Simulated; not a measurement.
# Infrared spectrum of Bi₂Se₃ from first principles

Paraguanajuatite (Bi₂Se₃) in the trigonal space group R3̄m, with a = 4.130 Å and c = 28.615 Å. The modes were computed with PBEsol from force constants that density-functional perturbation theory gave on 2 × 2 × 2 wavevectors (a plane-wave cutoff of 420 eV and 12 × 12 × 12 k-points), at the computed lattice constants. Each line is drawn with a width of 10 cm⁻¹, chosen for the plot; the lines are those of transverse modes, and the longitudinal ones of polar modes lie higher.

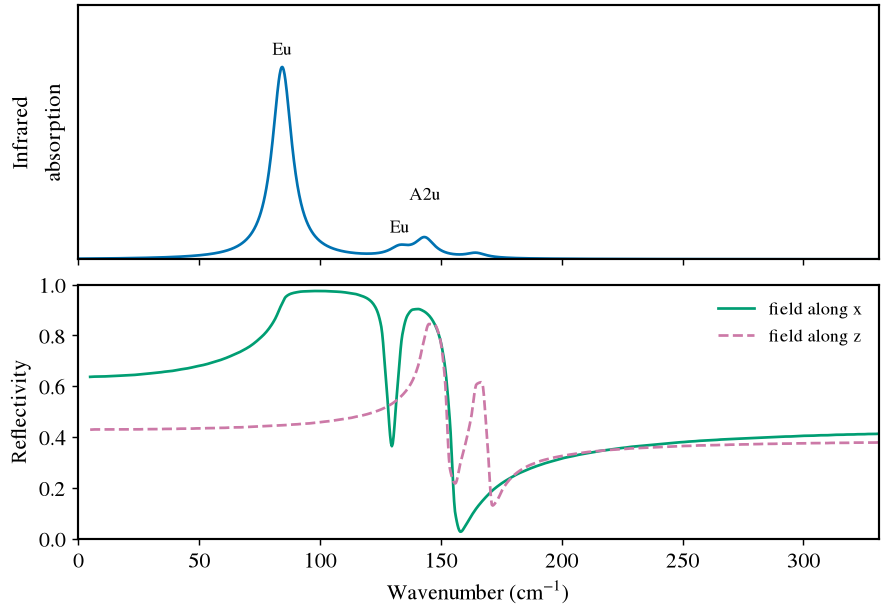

Of the 15 modes at the zone centre three are acoustic. The other 12 lie at eight frequencies. In the infrared spectrum the Eu mode at 84.4 cm⁻¹ stands out. With the field along x more than 80 % of the light is reflected from about 75 to 125 cm⁻¹ and from about 135 to 150 cm⁻¹: reststrahlen bands. The reflectivity treats each mode as an oscillator whose damping is assumed to be 2 % of its frequency.

| frequency (cm⁻¹) | modes | symmetry | infrared (strongest = 100) |
| --- | --- | --- | --- |
| 41.7 | 2 | Eg | 0 |
| 70.3 | 1 | A1g | 0 |
| 84.4 | 2 | Eu | 100 |
| 133.0 | 2 | Eu | 4.6 |
| 136.9 | 2 | Eg | 0 |
| 143.4 | 1 | A2u | 9.9 |
| 164.6 | 1 | A2u | 2.5 |
| 175.7 | 1 | A1g | 0 |

The run (DFPT phonons, PBEsol, Bi2Se3, 5 atoms, k-mesh 12×12×12, cutoff 420 eV, q-mesh 2×2×2) took 98 s on 1 × NVIDIA GB200 with 16 threads of Arm Neoverse V2, shared host.
